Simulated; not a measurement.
**Al₃GaN₄: field-gradient calculation**

The run: field-gradient calculation of Al₃GaN₄ (P-43m, 8 atoms in the cell). Method and program: DFT PBE, scalar-relativistic, plane waves, PAW, no spin polarisation.

The structure derives from a Materials Project entry. It belongs to a series of runs on one base structure; here: field gradients and polarisation. Figures and captions count atoms from 1; the log counts them from 0 in places.

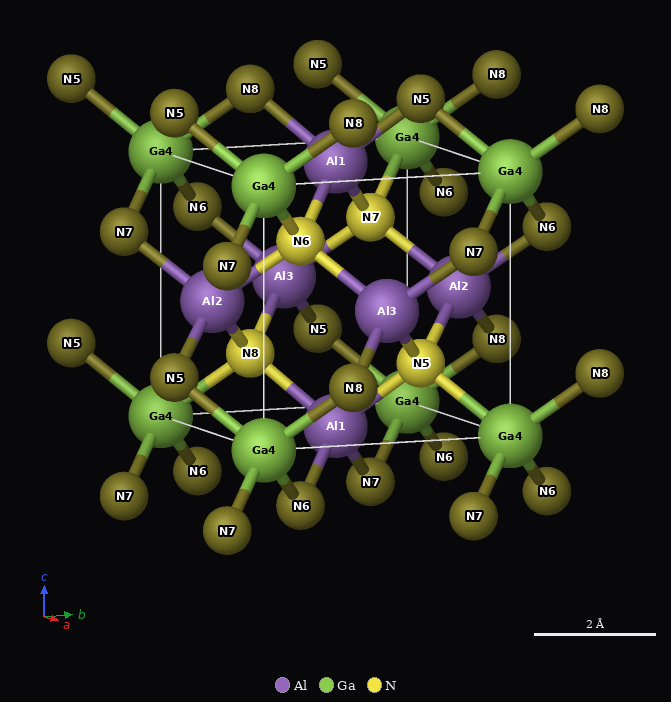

**Figure 1.** The structure as given in the input (ball-and-stick view of the cell of the calculation, seen slightly off an axis; neighbours outside the cell are drawn fainter; atoms are numbered from 1 in the order of the input). Near neighbours in the crystal (not all of them lie inside the picture): Al has 4 N at 1.91 Å; Ga has 4 N at 1.97 Å; N has 3 Al at 1.91 Å and 1 Ga at 1.97 Å.

Input file
```yaml
crystal:
  lattice:
    - [4.4386455058, 0.0, 0.0]
    - [0.0, 4.4386455058, 0.0]
    - [0.0, 0.0, 4.4386455058]
  atoms:
    - { symbol: Al, position: [0.5, 0.5, 0.0] }
    - { symbol: Al, position: [0.5, 0.0, 0.5] }
    - { symbol: Al, position: [0.0, 0.5, 0.5] }
    - { symbol: Ga, position: [0.0, 0.0, 0.0] }
    - { symbol: "N", position: [0.7440501733, 0.7440501733, 0.2559498267] }
    - { symbol: "N", position: [0.7440501733, 0.2559498267, 0.7440501733] }
    - { symbol: "N", position: [0.2559498267, 0.7440501733, 0.7440501733] }
    - { symbol: "N", position: [0.2559498267, 0.2559498267, 0.2559498267] }
basis:
  ecutwfc: 420
kpoints:
  mp_grid: { grid: [6, 6, 6] }
hamiltonian:
  xc: pbe
scf:
  occupations: { method: fixed }
output:
  forces: true
  stress: true
  eigenvalues: true
  efg: {}
  polarization: {}
checkpoint:
  read: start.run
  write: ck
  compress: false
  write_wavefunctions: false
  write_every: 100000
```

Command:
```bash
dft run input.yaml --threads 2 --pin off --max-ram 7168MiB --backend cpu --events-out ev --progress --plain --runs-dir out
```

The program's output
```
Engine: dft, aarch64-unknown-linux-gnu
Pseudopotentials: kind: paw
Pseudopotential: Al, paw, valence charge 3, recommended cutoff 420 eV (normal), Al.paw
Pseudopotential: Ga, paw, valence charge 13, recommended cutoff 420 eV (normal), Ga.paw
Pseudopotential: N, paw, valence charge 5, recommended cutoff 420 eV (normal), N.paw
Functional definition: PBE
  parameter kappa = 0.804
  parameter beta = 0.06672455060314922
  exchange = pbe_x(kappa = kappa, mu = beta*pi^2/3)
  correlation = pbe_c(beta = beta)
Crystal: 8 atoms, lattice volume = 87.448 Å³
Basis set: ecut = 420 eV, 1743 PW (Γ), exchange–correlation on 60×60×60 points (8 copies of the dense FFT grid, shifted against one another)
Bands: 29, of which v1, the nominal top of the filled ones, is band 21 counted from 1 (20 counted from 0)
Symmetry: 24 space group operations
Space group: P-43m (ITA 215), of the structure as read, at distance tolerance 4.4e-5 Å
k-points: 20 of 216 (time reversal used)
Non-local potential: Al, projectors of the file, l = 0: 2, l = 1: 2, l = 2: 1
Non-local potential: Ga, projectors of the file, l = 0: 2, l = 1: 2, l = 2: 3, l = 3: 1
Non-local potential: N, projectors of the file, l = 0: 2, l = 1: 2, l = 2: 1
PAW form: soft (Blöchl's): semilocal exchange-correlation on the pseudo side does not see the compensation charge
PAW one-centre angular grid: Al, 110 points (default); XC on 64 Gauss nodes
PAW one-centre angular grid: Ga, 590 points (default); XC on 64 Gauss nodes
PAW one-centre angular grid: N, 110 points (default); XC on 64 Gauss nodes
Initial density: read from a saved state, or passed on in memory by an earlier SCF of this step, an earlier step, the calling program or the single point that the run made first
Stability of the state it starts from, as read at its close in the unpolarized treatment: not read negative (Ritz values of 1 − χ₀K, real part plus size of imaginary part, from 0.99 to 2.3, by its mixing steps under the symmetry group of the SCF that read it)
Initial wavefunctions: pseudopotential atomic-orbital guess
Functional: x = pbe(κ = 0.804, μ = 0.2195149727645171), c = pbe(β = 0.06672455060314922)
iter 1 solved again at ethr=2.92e-8 eV; its pass at ethr=3.10e-3 eV (dr2=1.23e-5 eV) is discarded
SCF iter   1: F=—  HF=-6940.531853 eV  |F-HF|=—  |Δ(HF+E_count)|=         —  Δρ=1.47e-7  dr2=8.50e-12  ethr=2.92e-8  ⟨swp⟩=3.0  Hψ=3854  notcnv=0  defer=105
eigensolver tolerance schedule: the retry pair's looser diagonalisation over-reported the residual by 1443800.61 of it (diagonalisation noise at an unbounded share of the residual, at the tolerance the schedule requests for it); recorded, not acted on — ethr = c·dr2/N_el stays at c = 1.0e-1
preconditioner: auto → Resta (q_TF=auto, 2.414 Å⁻¹)  ε∞=4.1  [insulator: Δε(μ)=3.303 eV  Ē_g=14.605 eV  n_scr=18 (ndim 8)  ℏωp=25.7 eV  f_vac=0.000  ε∞_Penn≈4.1]
SCF iter   2: F=-6940.531853 eV  HF=-6940.531853 eV  |F-HF|=4.55e-12  |Δ(HF+E_count)|=   7.83e-9  Δρ=9.36e-8  dr2=3.11e-12  ethr=1.00e-12  ⟨swp⟩=10.9  Hψ=2748  notcnv=0
SCF 1 converged in 2 iterations: F = -6940.531853 eV  dr2 = 3.11e-12
  greatest PAW one-centre occupation: 0.995 electrons in one spin orbital (limit 2), on the Ga atom at site 3 (counted from 0), in its partial waves of l = 2
NSCF: frozen V_eff on 23 k-points
SCF converged after 2 iterations
Free energy (F): -6940.531853 eV
Harris-Foulkes:  -6940.531853 eV  (|F-HF|=4.55e-12)
Internal energy: -6940.531853 eV  (E = F + TS)
E sigma→0 (E₀):  -6940.531853 eV
Fermi energy:    7.370126 eV
--- Per-component energies (eV) ---
  E_band       = 17.126752
  E_kinetic    = 721.353679
  E_local      = -3086.398292  (includes V_loc(G=0)·N_el)
  E_nonlocal   = 640.135429
  E_hartree    = 1352.602042
  E_xc         = -433.049283
  E_vxc        = -456.384122  (∫ρ·V_xc dr)
  E_paw        = -3905.404320  (= ΣΔE_a)
  E_vpaw       = -506.784248  (= ΣTr[D̂ρ^β])
  E_aug_tail   = 0.000313  (compensation charges beyond the density's cutoff)
  E_ewald      = -2229.771422
  E_smearing   = -0.000000  (= −TS)
  E_closure    = -0.000000  (closes the sum)
  Σ components = -6940.531853   (vs F -6940.531853, Δ=0.00e0)
--- Forces (eV/Å), atoms counted from 1 ---
  atom   1  Al    -0.00000000     0.00000000     0.00000000
  atom   2  Al    -0.00000000     0.00000000     0.00000000
  atom   3  Al    -0.00000000     0.00000000     0.00000000
  atom   4  Ga    -0.00000000     0.00000000     0.00000000
  atom   5  N     -0.00007897    -0.00007897     0.00007897
  atom   6  N     -0.00007897     0.00007897    -0.00007897
  atom   7  N      0.00007897    -0.00007897    -0.00007897
  atom   8  N      0.00007897     0.00007897     0.00007897
  max |Σ_I F_I| component: 1.30e-16 eV/Å
--- Stress (GPa, compression-positive) ---
        0.005077       0.000000       0.000000
        0.000000       0.005077      -0.000000
        0.000000      -0.000000       0.005077
  P = ⅓ Tr σ = 0.0051 GPa (0.051 kbar)
--- PAW observables at the nuclei: V_zz in 10²¹ V/m², potentials from the cell's mean, atoms counted from 1 ---
  atom   1  Al V_zz =    -0.446629   η = 0.0000   by run symmetry: allowed
            electrostatic potential = -1231.485925 V   contact ρ = none
  atom   2  Al V_zz =    -0.446629   η = 0.0000   by run symmetry: allowed
            electrostatic potential = -1231.485925 V   contact ρ = none
  atom   3  Al V_zz =    -0.446629   η = 0.0000   by run symmetry: allowed
            electrostatic potential = -1231.485925 V   contact ρ = none
  atom   4  Ga V_zz =    +0.000000   η = 0.0000   by run symmetry: forbidden
            electrostatic potential = -4132.551782 V   contact ρ = none
  atom   5  N  V_zz =    +1.790519   η = 0.0000   by run symmetry: allowed
            electrostatic potential = -516.668392 V   contact ρ = none
  atom   6  N  V_zz =    +1.790519   η = 0.0000   by run symmetry: allowed
            electrostatic potential = -516.668392 V   contact ρ = none
  atom   7  N  V_zz =    +1.790519   η = 0.0000   by run symmetry: allowed
            electrostatic potential = -516.668392 V   contact ρ = none
  atom   8  N  V_zz =    +1.790519   η = 0.0000   by run symmetry: allowed
            electrostatic potential = -516.668392 V   contact ρ = none
--- Band table (eV; the first three rows and the last of 20) ---
  k-point 0: bands = ["-7.6530", "-6.0545", "-6.0545", "-6.0545", "-5.3481", "-5.3481", "-4.3629", "-4.3629", "-4.3629", "1.7486", "2.5918", "2.5918", "5.4355", "5.4355", "5.4355", "5.4383", "5.4383", "5.4383", "7.3701", "7.3701", "7.3701", "10.6735", "10.8090", "10.8090", "10.8090", "14.2505", "15.9480", "15.9480", "19.1164"]
  k-point 1: bands = ["-7.5312", "-6.0996", "-6.0613", "-6.0613", "-5.3469", "-5.3438", "-4.5702", "-4.3387", "-4.3387", "1.9607", "2.7195", "2.8155", "5.1150", "5.1731", "5.1731", "5.1889", "5.5456", "5.5456", "6.7573", "7.2284", "7.2284", "11.0981", "11.3876", "11.3876", "11.4130", "14.6289", "16.2227", "16.3814", "18.6519"]
  k-point 2: bands = ["-7.1926", "-6.2844", "-6.0746", "-6.0746", "-5.3445", "-5.3318", "-4.9659", "-4.2902", "-4.2902", "2.4551", "3.0711", "3.4398", "4.4063", "4.6097", "4.7339", "4.7339", "5.6359", "5.8504", "5.8504", "6.8440", "6.8440", "12.0542", "12.5210", "12.6648", "12.6648", "15.3594", "16.9239", "17.4451", "17.8325"]
  k-point 19: bands = ["-6.3712", "-6.3712", "-6.3712", "-5.7927", "-5.3159", "-5.3159", "-4.6156", "-4.6156", "-4.6156", "0.9231", "1.5333", "1.5333", "1.5333", "6.6557", "6.6557", "6.6557", "6.7687", "6.7687", "7.0135", "7.0135", "7.0135", "12.6952", "14.1951", "14.1951", "14.1951", "16.7311", "16.8943", "16.8943", "16.8943"]
--- Formal polarisation (Berry phase): one branch of a lattice of values; only differences between neighbouring runs are physical ---
  axis  mesh            electronic          ionic      p = total  spread (rad)  least overlap  resolved gap  δp at fixed H ≤   (phases in cycles; p mod 1; gap in eV; gap and δp judge the states as solved, not the mesh's step, its correction or the SCF's stop)
  b1    6×6×6          -0.00000000    13.00000000    13.00000000      0.015497         0.9273        3.3032           2.6e-6
  b2    6×6×6          -0.00000000    13.00000000    13.00000000      0.015497         0.9273        3.3032           2.6e-6
  b3    6×6×6          -0.00000000    13.00000000    13.00000000      0.015497         0.9273        3.3032           2.7e-6
  quantum along a1:   0.05075737 e/Å² =    81.322266 µC/cm²
  quantum along a2:   0.05075737 e/Å² =    81.322266 µC/cm²
  quantum along a3:   0.05075737 e/Å² =    81.322266 µC/cm²
  P = (  0.65984576,   0.65984576,   0.65984576) e/Å² = ( 1057.189457,  1057.189457,  1057.189457) µC/cm²  (mod the quanta)
```

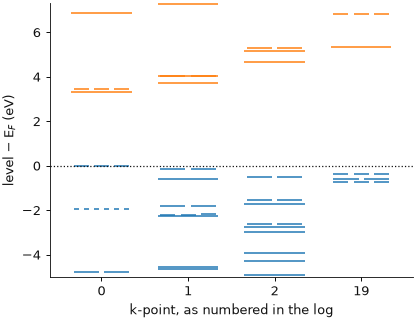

**Figure 2.** Kohn–Sham levels near the Fermi level (dotted) at the few k-points that the log prints; levels within 0.02 eV of each other stand side by side. Among these points the highest filled and lowest empty levels are 3.30 eV apart, which is the gap on the mesh.

Key numbers

| quantity | value |
| --- | --- |
| outcome | converged |
| space group (tolerance 0.01 Å) | P-43m (215) |
| electrons treated | 42 |
| free energy | −6940.5319 eV |
| Fermi energy | 7.370 eV |
| gap on the k-point mesh | 3.30 eV |
| pressure | 0.01 GPa |
| field gradient V_zz (10²¹ V/m²) | Al −0.45, Al −0.45, Al −0.45, Ga 0.0000, N 1.79, N 1.79, N 1.79, N 1.79 |
| largest force (length of the vector) | under 0.001 eV/Å |
| hardware | 2 threads of Arm Neoverse V1, 24 GiB of memory available, shared host |
| wall time | 8.5 s (CPU time 16 s) |
| peak memory | 0.4 GiB |
